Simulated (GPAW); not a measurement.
System: BN, space group P1, 2 atoms in the cell; a = 2.51 Å, b = 2.51 Å, c = 3.27 Å, α = 101.11°, β = 101.11°, γ = 119.81°. Starting point: PBE, GPAW PAW data sets (gpaw-data 1.2.1), no spin polarisation, no spin-orbit coupling, 6×6×4 k mesh, 600 eV cutoff, Fermi-Dirac smearing of 0.001 eV (GPAW 26.7.0). Many-body step: G0W0 with response cutoff 150 eV, frequency model plasmon pole and response bands 68, extrapolated in the response cutoff.

In PBE the smallest gap over these k points is 2.99 eV, with direct gaps of 5.05 eV at T, 6.32 eV at Γ and 6.34 eV at Y.

Q: What does G0W0 give?

A: Over the k points that were corrected, the smallest gap goes from 2.99 eV in PBE (Y to T) to 4.39 eV in G0W0 (Y to T), a change of +1.40 eV (+47 %). Counted from the valence top, the lowest empty level moves by +1.40 eV at T, +1.24 eV at Γ and +1.86 eV at Y; over the 4 points that were corrected the shifts run from +1.24 to +1.86 eV: a spread of 0.62 eV on a mean of 1.52 eV, so one scissor shift doesn't describe this level. Only two empty levels a point were corrected, so a higher one could drop under them. The top filled level also moves against the valence top, by −0.29 eV at Γ. Down to 7.3 eV under the top, the filled levels drop by about 0.11 eV more for each eV of depth, so the valence band is stretched by about 11 %.

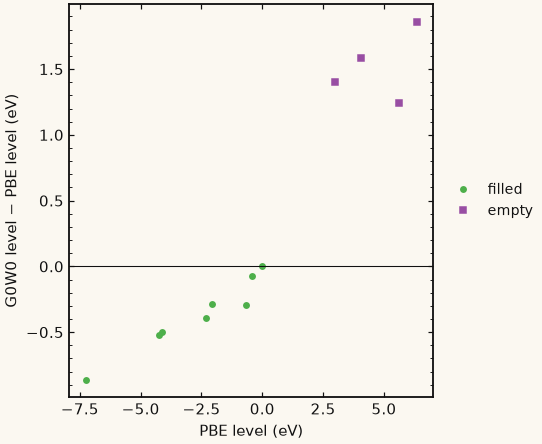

Change of each level from PBE to G0W0 against its PBE energy, both sets counted from their own valence top.

```
k point  PBE direct gap (eV)  G0W0 direct gap (eV)
      T                 5.05                  6.73
      Γ                 6.32                  7.85
      Y                 6.34                  8.20
```

The k mesh is coarse (spacing up to 0.52 Å⁻¹), so the values aren't converged. The quasiparticle gap is taken among the few k points that were corrected. The long-wavelength limit can be off by a per cent or two. The usual form of BN is layered hexagonal. The mesh is finite, so these values aren't fully converged.

The GPAW run behind this (2 atoms in its input) took 5.7 min (wall time) on one thread of AMD EPYC 7R43 (Zen 3). The host was shared, so the time is rough.
